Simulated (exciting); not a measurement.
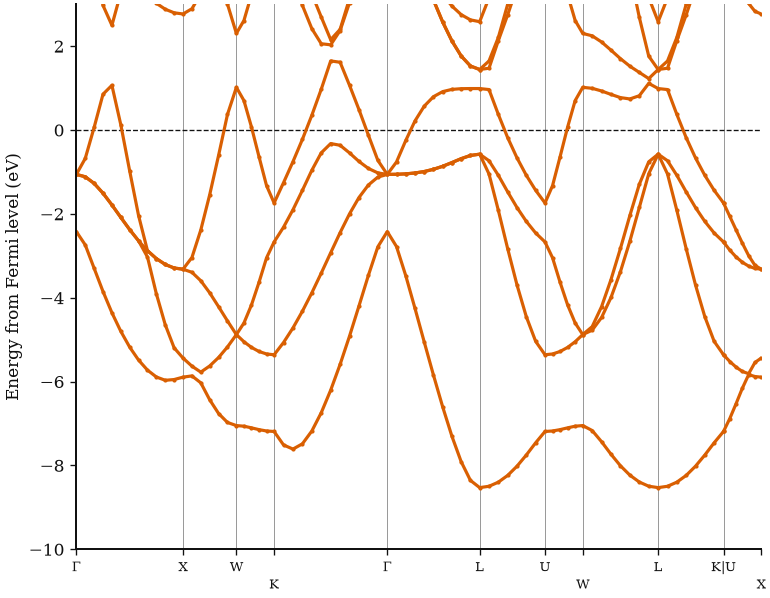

Band structure. Energies are counted from the Fermi level.

Q: Which Bravais lattice do the labels of the path belong to?

A: A face-centred cubic lattice: the path Γ–X–W–K–Γ–L–U–W–L–K|U–X runs through the special points of its Brillouin zone.

System: rocksalt SnAs, space group Fm-3m, 2 atoms in the primitive cell.

Space group Fm-3m (No. 225). a = 5.681 Å, b = 5.681 Å, c = 5.681 Å, α = 90.00°, β = 90.00°, γ = 90.00°
```tsv
atom	site	symmetry	x	y	z
Sn	4a	m-3m	0.0000	0.0000	0.0000
As	4b	m-3m	0.5000	0.0000	0.0000
```

Level of theory: PBE, all-electron LAPW+lo, shipped species files, valence relativity iora*, no spin polarisation, no spin-orbit coupling, 8×8×8 k mesh, Fermi-Dirac smearing of 0.05 eV; code exciting.

Q: Does this material conduct, going by its bands?

A: A metal: 1 band crosses the Fermi level along this path.

Q: On which lines of the path do bands cross the Fermi level?

A: Bands cross the Fermi level on Γ–X, X–W, W–K, K–Γ, Γ–L, L–U, U–W and L–K, and not on W–L and U–X.

Q: Which levels at W lie nearest to the Fermi level?

A: At W the nearest levels lie 4.88 eV below and 1.02 eV above the Fermi level.

Spin-orbit coupling is left out, which matters for Sn and As. Bands are joined in order of energy, so crossings between the computed points show as kinks or gaps.

The PBE band structure behind this (2 atoms in its input) took 3 min (wall time) on one thread of Arm Neoverse V2. Launch command: `OMP_NUM_THREADS=1 exciting_smp`. The host was shared with other jobs, which can slow a run.
